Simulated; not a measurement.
# Y7C: what a guessed cell relaxes into, part 3 of 3

Aim: relax a trial structure of Y7C and see where it ends.

DFT PBE, scalar-relativistic, plane waves, PAW. The steps go on from the part before.

### 5 Spin check on a coarse mesh

The input, input.yaml:

```yaml
crystal:
  lattice:
    - [0.0, 4.8134523504, 4.8134523504]
    - [4.8134523504, 0.0, 4.8134523504]
    - [4.8134523504, 4.8134523504, 0.0]
  atoms:
    - { symbol: "Y", position: [0.5, 0.0, 0.0] }
    - { symbol: "Y", position: [0.0, 0.5, 0.5] }
    - { symbol: "Y", position: [0.0, 0.5, 0.0] }
    - { symbol: "Y", position: [0.5, 0.0, 0.5] }
    - { symbol: "Y", position: [0.0, 0.0, 0.5] }
    - { symbol: "Y", position: [0.5, 0.5, 0.0] }
    - { symbol: "Y", position: [0.5, 0.5, 0.5] }
    - { symbol: C, position: [0.0, 0.0, 0.0], spin: 1.0 }
basis:
  ecutwfc: 420
kpoints:
  mp_grid: { grid: [4, 4, 4] }
hamiltonian:
  xc: pbe
scf:
  occupations: { method: gaussian, width: 0.1 }
  lower_state_search: "off"
output:
  forces: true
  stress: true
  eigenvalues: true
  populations: true
magnetization:
  spin_polarized: true
```

On the command line:

```bash
> dft run input.yaml --threads 1 --pin off --max-ram 2048MiB --backend cpu --events-out ev --progress --plain --runs-dir out
```

The log of the run, cut to the lines that bear on the results:

```text
[...]
SCF converged after 18 iterations
Magnetization: -0.0000 μB (40.5000 up, 40.5000 down)
Absolute magnetization: 0.0001 μB (∫|ρ↑−ρ↓|, with the PAW one-centre terms)
Spin contamination: 0.0000 ħ² per cell (⟨S²⟩ above its minimum at these occupations)
[...]
Free energy (F): -27186.572914 eV
[...]
E sigma→0 (E₀):  -27186.556541 eV
Entropy (-TS):   -0.032746 eV (-4.093 meV/atom)
Fermi energy:    10.020430 eV
[...]
  P = ⅓ Tr σ = 0.2919 GPa (2.919 kbar)
--- Band table (eV; the first three rows and the last of 16) ---
[...]
--- Löwdin populations: 8 sites ---
  site symbol       q [e]    m [muB]
     0      Y     10.8502    -0.0000
     1      Y     10.8502    -0.0000
     2      Y     10.8502    -0.0000
     3      Y     10.8502    -0.0000
     4      Y     10.8502    -0.0000
     5      Y     10.8502    -0.0000
     6      Y     10.8197     0.0000
     7      C      4.7415    -0.0000
  spilling = 0.004170 (of n_electrons = 81.000000)
```

It took 11 s on 1 thread of Intel Xeon 6975P-C (Granite Rapids), shared host; peak memory 0.61 GiB.

By site:

| atom | Löwdin electrons |
| --- | --- |
| Y1 | 10.85 |
| Y2 | 10.85 |
| Y3 | 10.85 |
| Y4 | 10.85 |
| Y5 | 10.85 |
| Y6 | 10.85 |
| Y7 | 10.82 |
| C8 | 4.74 |

The Löwdin counts miss 0.34 of the 81 electrons, which the atomic orbitals do not span, so they are no charges.

The same cell is solved with trial moments on C. The largest site moment that stays is 0.00 μB and the cell's total 0.00 μB. The workflow keeps spin only above 0.25 μB on a site, so the next run goes without spin.

### 6 Relaxation on the finer mesh

The end of the coarse run is made exact in the group found at a tolerance of 0.06 Å and reduced to its primitive cell.

Changes to input.yaml since step 5:

```diff
@@ -13,3 +13,3 @@
     - { symbol: "Y", position: [0.5, 0.5, 0.5] }
-    - { symbol: C, position: [0.0, 0.0, 0.0], spin: 1.0 }
+    - { symbol: C, position: [0.0, 0.0, 0.0] }
 basis:
@@ -17,3 +17,3 @@
 kpoints:
-  mp_grid: { grid: [4, 4, 4] }
+  mp_grid: { grid: [8, 8, 8] }
 hamiltonian:
@@ -22,3 +22,2 @@
   occupations: { method: gaussian, width: 0.1 }
-  lower_state_search: "off"
 output:
@@ -27,4 +26,10 @@
   eigenvalues: true
-  populations: true
-magnetization:
-  spin_polarized: true
+  write_density: true
+  write_potential: true
+  elf: true
+  volumetric_format: npy
+relax:
+  adjacent_minimum: "off"
+  f_tol: 0.01
+  max_steps: 80
+  cell: { stress_tol: 0.05 }
```

On the command line:

```bash
> dft run input.yaml --threads 1 --pin off --max-ram 2048MiB --backend cpu --events-out ev --progress --plain --runs-dir out
```

The log of the run:

```text
Warning: RAYON_NUM_THREADS=1 ignored (pool sized by the plan → 1); use --threads N
Engine: dft, x86_64-unknown-linux-gnu
Pseudopotentials: kind: paw
Pseudopotential: Y, paw, valence charge 11, recommended cutoff 420 eV (normal), Y.paw
Pseudopotential: C, paw, valence charge 4, recommended cutoff 420 eV (normal), C.paw
Functional definition: PBE
  parameter kappa = 0.804
  parameter beta = 0.06672455060314922
  exchange = pbe_x(kappa = kappa, mu = beta*pi^2/3)
  correlation = pbe_c(beta = beta)
Crystal: 8 atoms, lattice volume = 223.049 Å³
Basis set: ecut = 420 eV, 4285 PW (Γ), exchange–correlation on 96×96×96 points (8 copies of the dense FFT grid, shifted against one another)
Bands: 49, of which v1, the nominal top of the filled ones, is band 41 counted from 1 (40 counted from 0)
Symmetry: 48 space group operations
Space group: Fm-3m (ITA 225), of the structure as read, at distance tolerance 6.1e-5 Å
k-points: 29 of 512
Non-local potential: Y, projectors of the file, l = 0: 3, l = 1: 2, l = 2: 2, l = 3: 1
Non-local potential: C, projectors of the file, l = 0: 2, l = 1: 2, l = 2: 1
PAW form: soft (Blöchl's): semilocal exchange-correlation on the pseudo side does not see the compensation charge
PAW one-centre angular grid: Y, 590 points (default); XC on 64 Gauss nodes
PAW one-centre angular grid: C, 110 points (default); XC on 64 Gauss nodes
Initial density: superposition of atomic densities (neutral atoms: chi_scale 0, normalization atom), corrected by the library's trained network
Initial wavefunctions: pseudopotential atomic-orbital guess
Functional: x = pbe(κ = 0.804, μ = 0.2195149727645171), c = pbe(β = 0.06672455060314922)
SCF iter   1: F=—  HF=-27186.595323 eV  |F-HF|=—  |Δ(HF+E_count)|=         —  Δρ=3.48e-3  dr2=5.56e-2  ethr=1.77e-3  ⟨swp⟩=6.3  Hψ=5496  notcnv=0
preconditioner: auto → Kerker (q_TF=auto, 2.304 Å⁻¹)  [metal: Δε(μ)=0.042 eV  Ē_g=2.653 eV  σ=0.100 eV  W_gap=0.23  n_scr=58 (ndim 8)  ℏωp=12.4 eV  f_vac=0.000  D(μ)=6.07/eV (n_scr^D=50)]
SCF iter   2: F=—  HF=-27186.587597 eV  |F-HF|=—  |Δ(HF+E_count)|=   7.73e-3  Δρ=1.88e-3  dr2=1.26e-2  ethr=6.87e-5  ⟨swp⟩=2.1  Hψ=1830  notcnv=0
SCF iter   3: F=—  HF=-27186.586225 eV  |F-HF|=—  |Δ(HF+E_count)|=   1.37e-3  Δρ=1.20e-3  dr2=6.31e-3  ethr=1.55e-5  ⟨swp⟩=2.0  Hψ=1754  notcnv=0
SCF iter   4: F=—  HF=-27186.585495 eV  |F-HF|=—  |Δ(HF+E_count)|=   7.30e-4  Δρ=2.84e-4  dr2=3.49e-4  ethr=7.79e-6  ⟨swp⟩=2.0  Hψ=1734  notcnv=0
SCF iter   5: F=—  HF=-27186.585440 eV  |F-HF|=—  |Δ(HF+E_count)|=   5.51e-5  Δρ=5.32e-5  dr2=7.32e-6  ethr=4.31e-7  ⟨swp⟩=2.0  Hψ=1708  notcnv=0
SCF iter   6: F=—  HF=-27186.585239 eV  |F-HF|=—  |Δ(HF+E_count)|=   2.01e-4  Δρ=1.04e-5  dr2=3.59e-7  ethr=9.04e-9  ⟨swp⟩=2.4  Hψ=2031  notcnv=0
SCF iter   7: F=-27186.585239 eV  HF=-27186.585239 eV  |F-HF|=5.27e-9  |Δ(HF+E_count)|=   3.11e-8  Δρ=2.27e-6  dr2=1.81e-8  ethr=1.23e-10  ⟨swp⟩=14.1  Hψ=8992  notcnv=0
SCF 1 converged in 7 iterations: F = -27186.585239 eV  dr2 = 1.81e-8
relax step   1: F+E_penalty+E_count = -27186.58523887 eV  Δ(F+E_penalty+E_count) = +0.000e0 eV  max|allowed force component| = 3.966e-29 eV/Å  Δτ_max = 0.0000 Å  P = +0.339 GPa  Ω = 223.049 Å³  (7 SCF iters, dr2 threshold 1.00e-7 eV, accepted)
Crystal: 8 atoms, lattice volume = 225.442 Å³
Basis set: ecut = 420 eV, 4477 PW (Γ), exchange–correlation on 96×96×96 points (8 copies of the dense FFT grid, shifted against one another)
Initial density: handed on by an earlier stage of this run
Initial wavefunctions: those handed on with the density
iter 1 solved again at ethr=4.84e-6 eV; its pass at ethr=3.10e-3 eV (dr2=3.92e-3 eV) is discarded
SCF iter   1: F=—  HF=-27186.587437 eV  |F-HF|=—  |Δ(HF+E_count)|=         —  Δρ=6.91e-4  dr2=4.09e-3  ethr=4.84e-6  ⟨swp⟩=2.8  Hψ=6238  notcnv=0
preconditioner: auto → Kerker (q_TF=auto, 2.300 Å⁻¹)  [metal: Δε(μ)=0.041 eV  Ē_g=2.637 eV  σ=0.100 eV  W_gap=0.22  n_scr=58 (ndim 8)  ℏωp=12.4 eV  f_vac=0.000  D(μ)=6.22/eV (n_scr^D=50)]
SCF iter   2: F=—  HF=-27186.587026 eV  |F-HF|=—  |Δ(HF+E_count)|=   4.11e-4  Δρ=3.39e-4  dr2=4.22e-4  ethr=4.84e-6  ⟨swp⟩=2.0  Hψ=1738  notcnv=0
SCF iter   3: F=—  HF=-27186.586979 eV  |F-HF|=—  |Δ(HF+E_count)|=   4.71e-5  Δρ=1.45e-4  dr2=2.02e-4  ethr=5.20e-7  ⟨swp⟩=2.0  Hψ=1763  notcnv=0
SCF iter   4: F=—  HF=-27186.586726 eV  |F-HF|=—  |Δ(HF+E_count)|=   2.53e-4  Δρ=6.05e-5  dr2=3.87e-5  ethr=2.50e-7  ⟨swp⟩=1.8  Hψ=1499  notcnv=0
SCF iter   5: F=—  HF=-27186.586717 eV  |F-HF|=—  |Δ(HF+E_count)|=   8.69e-6  Δρ=1.45e-5  dr2=1.80e-6  ethr=4.77e-8  ⟨swp⟩=2.0  Hψ=1654  notcnv=0
SCF iter   6: F=-27186.586717 eV  HF=-27186.586717 eV  |F-HF|=1.03e-9  |Δ(HF+E_count)|=   3.25e-7  Δρ=2.52e-6  dr2=1.73e-8  ethr=3.56e-10  ⟨swp⟩=10.1  Hψ=8776  notcnv=0
SCF 2 converged in 6 iterations: F = -27186.586717 eV  dr2 = 1.73e-8
relax step   2: F+E_penalty+E_count = -27186.58671674 eV  Δ(F+E_penalty+E_count) = -1.478e-3 eV  max|allowed force component| = 3.601e-29 eV/Å  Δτ_max = 0.0000 Å  P = -0.091 GPa  Ω = 225.442 Å³  energy of the carried Pulay correction = -3.554e-4 eV  (6 SCF iters, dr2 threshold 2.88e-7 eV, accepted)
Crystal: 8 atoms, lattice volume = 224.932 Å³
iter 1 solved again at ethr=2.14e-7 eV; its pass at ethr=3.10e-3 eV (dr2=1.73e-4 eV) is discarded
SCF iter   1: F=—  HF=-27186.587179 eV  |F-HF|=—  |Δ(HF+E_count)|=         —  Δρ=1.46e-4  dr2=1.81e-4  ethr=2.14e-7  ⟨swp⟩=2.8  Hψ=6264  notcnv=0
preconditioner: auto → Kerker (q_TF=auto, 2.301 Å⁻¹)  [metal: Δε(μ)=0.004 eV  Ē_g=2.636 eV  σ=0.100 eV  W_gap=0.02  n_scr=58 (ndim 8)  ℏωp=12.4 eV  f_vac=0.000  D(μ)=6.20/eV (n_scr^D=50)]
SCF iter   2: F=—  HF=-27186.587167 eV  |F-HF|=—  |Δ(HF+E_count)|=   1.19e-5  Δρ=7.12e-5  dr2=1.84e-5  ethr=2.14e-7  ⟨swp⟩=2.0  Hψ=1737  notcnv=0
SCF iter   3: F=—  HF=-27186.586940 eV  |F-HF|=—  |Δ(HF+E_count)|=   2.27e-4  Δρ=3.06e-5  dr2=8.71e-6  ethr=2.28e-8  ⟨swp⟩=2.0  Hψ=1763  notcnv=0
SCF iter   4: F=—  HF=-27186.586939 eV  |F-HF|=—  |Δ(HF+E_count)|=   1.52e-6  Δρ=1.33e-5  dr2=1.83e-6  ethr=1.08e-8  ⟨swp⟩=1.7  Hψ=1455  notcnv=0
SCF iter   5: F=—  HF=-27186.586938 eV  |F-HF|=—  |Δ(HF+E_count)|=   4.08e-7  Δρ=3.22e-6  dr2=9.79e-8  ethr=2.26e-9  ⟨swp⟩=2.0  Hψ=1656  notcnv=0
SCF iter   6: F=-27186.586938 eV  HF=-27186.586938 eV  |F-HF|=3.64e-12  |Δ(HF+E_count)|=   1.88e-8  Δρ=5.45e-7  dr2=8.36e-10  ethr=2.55e-11  ⟨swp⟩=7.7  Hψ=7140  notcnv=0
SCF 3 converged in 6 iterations: F = -27186.586938 eV  dr2 = 8.36e-10
relax step   3: F+E_penalty+E_count = -27186.58693825 eV  Δ(F+E_penalty+E_count) = -2.215e-4 eV  max|allowed force component| = 3.780e-29 eV/Å  Δτ_max = 0.0000 Å  P = -0.001 GPa  Ω = 224.932 Å³  energy of the carried Pulay correction = -2.800e-4 eV  (6 SCF iters, dr2 threshold 2.07e-8 eV, accepted)
Initial wavefunctions: pseudopotential atomic-orbital guess (no wavefunctions were taken with the density)
iter 1 solved again at ethr=8.97e-7 eV; its pass at ethr=3.10e-3 eV (dr2=7.26e-4 eV) is discarded
SCF iter   1: F=—  HF=-27186.587444 eV  |F-HF|=—  |Δ(HF+E_count)|=         —  Δρ=1.58e-5  dr2=1.24e-7  ethr=8.97e-7  ⟨swp⟩=3.6  Hψ=8953  notcnv=0
eigensolver tolerance schedule: the retry pair's looser diagonalisation over-reported the residual by 5855.29 of it (diagonalisation noise at an unbounded share of the residual, at the tolerance the schedule requests for it); recorded, not acted on — ethr = c·dr2/N_el stays at c = 1.0e-1
preconditioner: auto → Kerker (q_TF=auto, 2.301 Å⁻¹)  [metal: Δε(μ)=0.003 eV  Ē_g=2.638 eV  σ=0.100 eV  W_gap=0.02  n_scr=58 (ndim 8)  ℏωp=12.4 eV  f_vac=0.000  D(μ)=6.20/eV (n_scr^D=50)]
SCF iter   2: F=—  HF=-27186.587233 eV  |F-HF|=—  |Δ(HF+E_count)|=   2.11e-4  Δρ=8.02e-6  dr2=4.77e-8  ethr=1.53e-10  ⟨swp⟩=3.1  Hψ=2589  notcnv=0
SCF iter   3: F=—  HF=-27186.587233 eV  |F-HF|=—  |Δ(HF+E_count)|=   2.83e-7  Δρ=5.03e-6  dr2=4.55e-9  ethr=5.89e-11  ⟨swp⟩=2.0  Hψ=1723  notcnv=0
SCF iter   4: F=—  HF=-27186.587233 eV  |F-HF|=—  |Δ(HF+E_count)|=   2.07e-7  Δρ=2.26e-7  dr2=9.26e-11  ethr=5.61e-12  ⟨swp⟩=2.0  Hψ=1779  notcnv=0
SCF iter   5: F=-27186.587233 eV  HF=-27186.587233 eV  |F-HF|=3.64e-11  |Δ(HF+E_count)|=  4.37e-11  Δρ=7.77e-8  dr2=7.87e-12  ethr=1.00e-12  ⟨swp⟩=6.6  Hψ=5685  notcnv=0
SCF 4 converged in 5 iterations: F = -27186.587233 eV  dr2 = 7.87e-12
relax step   4: F+E_penalty+E_count = -27186.58723333 eV  Δ(F+E_penalty+E_count) = -2.951e-4 eV  max|allowed force component| = 1.627e-29 eV/Å  Δτ_max = 0.0000 Å  P = +0.001 GPa  Ω = 224.932 Å³  stress off target by 5.84e-4 GPa  SCF on the basis re-selected at this cell (its energy is not comparable with the rows above)  (5 SCF iters)
basis re-selected at this cell: Δ(F+E_penalty+E_count) = -2.951e-4 eV, ΔP = +0.001 GPa vs the last step (what re-selecting the basis moved, of the pressure what is left beyond the Pulay correction that the steps carried, after the strain that the cell walked since its last selection, with what the two solves' SCF thresholds leave and, on support functions, any second-order correction that the steps lacked; it is no measure of the basis error at this ecutwfc). This SCF's stress stands 5.84e-4 GPa from its target on what of the cell is left free (relax.cell.stress_tol is 5.00e-2 GPa) and its largest allowed force component is 1.63e-29 eV/Å (relax.f_tol is 1.00e-2 eV/Å): within both
SCF converged after 5 iterations
Free energy (F): -27186.587233 eV
Harris-Foulkes:  -27186.587233 eV  (|F-HF|=3.64e-11)
Internal energy: -27186.556257 eV  (E = F + TS)
E sigma→0 (E₀):  -27186.571745 eV
Entropy (-TS):   -0.030976 eV (-3.872 meV/atom)
Fermi energy:    9.946110 eV
--- Per-component energies (eV) ---
  E_band       = -787.670658
  E_kinetic    = 2216.069571
  E_local      = -4272.701696  (includes V_loc(G=0)·N_el)
  E_nonlocal   = 380.275279
  E_hartree    = 1357.942002
  E_xc         = -1258.082559
  E_vxc        = -1448.798523  (∫ρ·V_xc dr)
  E_paw        = -19875.799948  (= ΣΔE_a)
  E_vpaw       = -378.399240  (= ΣTr[D̂ρ^β])
  E_aug_tail   = 0.000023  (compensation charges beyond the density's cutoff)
  E_ewald      = -5734.258930
  E_smearing   = -0.030976  (= −TS)
  E_closure    = 0.000000  (closes the sum)
  Σ components = -27186.587233   (vs F -27186.587233, Δ=0.00e0)
--- Forces (eV/Å), atoms counted from 1 ---
  atom   1  Y      0.00000000     0.00000000     0.00000000
  atom   2  Y      0.00000000    -0.00000000    -0.00000000
  atom   3  Y      0.00000000    -0.00000000     0.00000000
  atom   4  Y      0.00000000    -0.00000000     0.00000000
  atom   5  Y      0.00000000     0.00000000    -0.00000000
  atom   6  Y      0.00000000    -0.00000000     0.00000000
  atom   7  Y      0.00000000    -0.00000000    -0.00000000
  atom   8  C     -0.00000000     0.00000000     0.00000000
  max |Σ_I F_I| component: 1.05e-28 eV/Å
--- Stress (GPa, compression-positive) ---
        0.000584      -0.000000      -0.000000
       -0.000000       0.000584      -0.000000
       -0.000000      -0.000000       0.000584
  P = ⅓ Tr σ = 0.0006 GPa (0.006 kbar)
--- Band table (eV; the first three rows and the last of 29) ---
  k-point 0: bands = ["-32.7440", "-32.6587", "-32.6587", "-32.6587", "-32.6197", "-32.6197", "-32.2435", "-13.2295", "-13.0825", "-13.0825", "-13.0825", "-13.0182", "-13.0182", "-13.0182", "-12.6467", "-12.6467", "-12.6467", "-12.4738", "-12.4738", "-12.4738", "-12.4491", "-12.4491", "-12.4286", "-12.4286", "-12.4286", "-12.1388", "-12.1388", "-12.1388", "1.5297", "5.6332", "7.6529", "7.9193", "7.9193", "7.9193", "8.3432", "8.3432", "9.0812", "9.0812", "9.0812", "9.2626", "9.2626", "9.2626", "10.4748", "10.9104", "11.5135", "11.5135", "11.5135", "11.5776", "11.5776"]
  k-point 1: bands = ["-32.7406", "-32.6618", "-32.6573", "-32.6573", "-32.6212", "-32.6212", "-32.2439", "-13.2111", "-13.0674", "-13.0659", "-13.0659", "-13.0132", "-13.0040", "-13.0040", "-12.6546", "-12.6546", "-12.6402", "-12.4940", "-12.4759", "-12.4759", "-12.4632", "-12.4632", "-12.4355", "-12.4352", "-12.4352", "-12.1638", "-12.1427", "-12.1427", "1.5500", "5.7181", "7.7184", "7.8718", "8.0003", "8.0003", "8.3541", "8.3541", "8.8598", "9.0588", "9.0588", "9.4194", "9.4194", "9.4619", "10.5761", "10.7601", "11.4180", "11.4180", "11.4699", "11.6127", "11.6339"]
  k-point 2: bands = ["-32.7311", "-32.6708", "-32.6530", "-32.6530", "-32.6254", "-32.6254", "-32.2447", "-13.1641", "-13.0466", "-13.0218", "-13.0218", "-12.9747", "-12.9635", "-12.9635", "-12.6777", "-12.6777", "-12.6221", "-12.5523", "-12.5191", "-12.5191", "-12.4783", "-12.4783", "-12.4544", "-12.4382", "-12.4382", "-12.2274", "-12.1520", "-12.1520", "1.5999", "5.9477", "7.6356", "7.9805", "8.1334", "8.1334", "8.4795", "8.4795", "8.7112", "9.1214", "9.1214", "9.6057", "9.7394", "9.7394", "10.4501", "10.6412", "11.0687", "11.0687", "11.2430", "11.4825", "11.5058"]
  k-point 28: bands = ["-32.6876", "-32.6876", "-32.6613", "-32.6594", "-32.6310", "-32.6310", "-32.2467", "-12.9512", "-12.9512", "-12.9255", "-12.8663", "-12.8652", "-12.8299", "-12.7872", "-12.7433", "-12.7433", "-12.7214", "-12.7214", "-12.7208", "-12.5734", "-12.5644", "-12.5262", "-12.4805", "-12.4805", "-12.4756", "-12.2510", "-12.2510", "-12.1955", "1.7176", "7.1641", "7.1641", "7.3434", "8.5943", "8.7054", "8.7054", "8.7863", "9.6819", "9.6819", "9.7779", "9.7779", "9.8715", "9.9234", "10.0557", "10.0860", "10.2322", "10.8637", "10.8637", "10.9500", "11.1901"]
--- Relaxed structure (3 steps of the walk, 3 accepted, 1 SCFs on fresh bases) ---
  F+E_penalty+E_count = -27186.58723333 eV   max|allowed force component| = 1.627e-29 eV/Å   (the final SCF, on the basis selected at the relaxed cell)
  cell:  # Å, volume = 224.9322 Å³
    - [2.4521477908310023e-34, 4.826961633626983, 4.826961633626983]
    - [4.826961633626983, 5.09537203289559e-35, 4.826961633626983]
    - [4.826961633626983, 4.826961633626983, 1.560457685074274e-34]
  atoms:
    - { symbol: Y, position: [0.5, 0.0, 0.0] }
    - { symbol: Y, position: [0.0, 0.5, 0.5] }
    - { symbol: Y, position: [0.0, 0.5, 0.0] }
    - { symbol: Y, position: [0.5, 0.0, 0.5] }
    - { symbol: Y, position: [8.044541627674789e-36, 8.044541627674789e-36, 0.5] }
    - { symbol: Y, position: [0.5, 0.5, 0.0] }
    - { symbol: Y, position: [0.5, 0.5, 0.5] }
    - { symbol: C, position: [4.5874893472696883e-36, -4.740527763936507e-36, -1.6870857373761874e-36] }
```

Run time: 33 s. Hardware: 1 thread of Intel Xeon 6975P-C (Granite Rapids), shared host; peak memory 0.65 GiB.

Relaxation path:

```csv
step,energy from step 1 (eV/cell),largest force component (eV/Å),pressure (GPa),volume (Å³)
1,0.0000,0.0000,0.34,223.05
2,-0.0015,0.0000,-0.09,225.44
3,-0.0017,0.0000,0.00,224.93
4,-0.0020,0.0000,0.00,224.93
```

Step 1 is the start. Step 4 repeats the geometry before it on a plane-wave basis chosen anew for that cell, so its energy need not be comparable with the rows above.

Lengths and angles in the start's conventional setting:

|  | before | after | change |
| --- | --- | --- | --- |
| a (Å) | 9.627 | 9.654 | +0.3 % |
| b (Å) | 9.627 | 9.654 | +0.3 % |
| c (Å) | 9.627 | 9.654 | +0.3 % |
| volume (Å³/atom) | 27.88 | 28.12 | +0.8 % |
| shortest distance (Å) | 3.404 | 3.413 | +0.3 % |
| space group (0.01 Å) | Fm-3m | Fm-3m | same |

Forces and stress were held to the start's 48 operations: a distortion of lower symmetry was not tested.

The maps below are laid out on this run's own conventional cell (a, b, c = 9.654, 9.654, 9.654 Å).

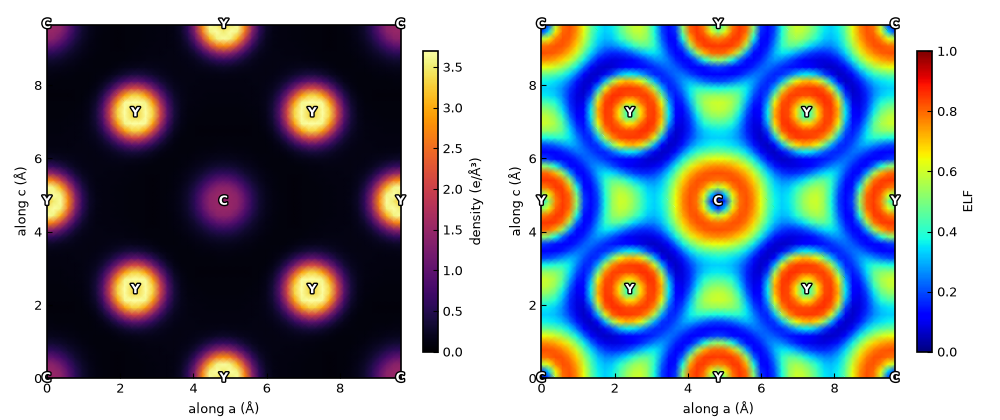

Density (left) and ELF (right) in a lattice plane of the grid's cell (edges 9.65 and 9.65 Å, at 0.000 of the third edge), which holds Y and C. Only atoms in the plane are labelled. Both are smooth fields of the valence electrons: close to the nuclei they are not physical.

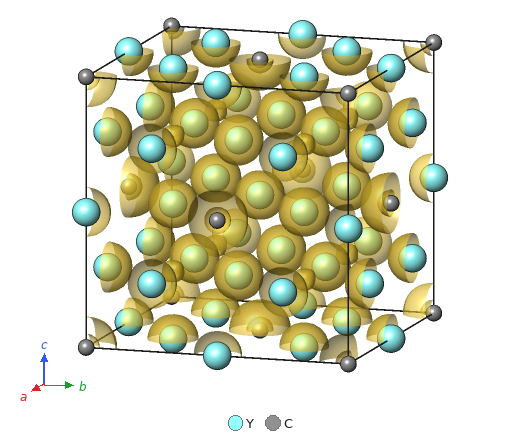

Surface of ELF = 0.70, drawn in one cell.

Maxima of ELF outside the ion cores: 0.83 in the shell around C, 0.7 Å from C; 0.76 between the atoms, 2.3 Å from Y.

### 7 Outcome

What follows sums up all 3 parts. Changes of volume or cell count from the first structure of part 1.

```
                              quantity                                                                      value
symmetry at the end (tolerance 0.05 Å)                                                space group Fm-3m (No. 225)
                     conventional cell  a = 9.654 Å, b = 9.654 Å, c = 9.654 Å, α = 90.00°, β = 90.00°, γ = 90.00°
                                volume                                                              28.12 Å³/atom
              energy over the elements                                                              +0.63 eV/atom
                       gap on the mesh                                                               none (metal)
```

What this shows: The space group Fm-3m (No. 225) is kept, and the volume per atom grows by 34.7 % from the first guess. With a positive formation energy it can't be a ground state. No finished test with a distortion of lower symmetry is shown, so the end may be a saddle point. Other magnetic orders were not searched.
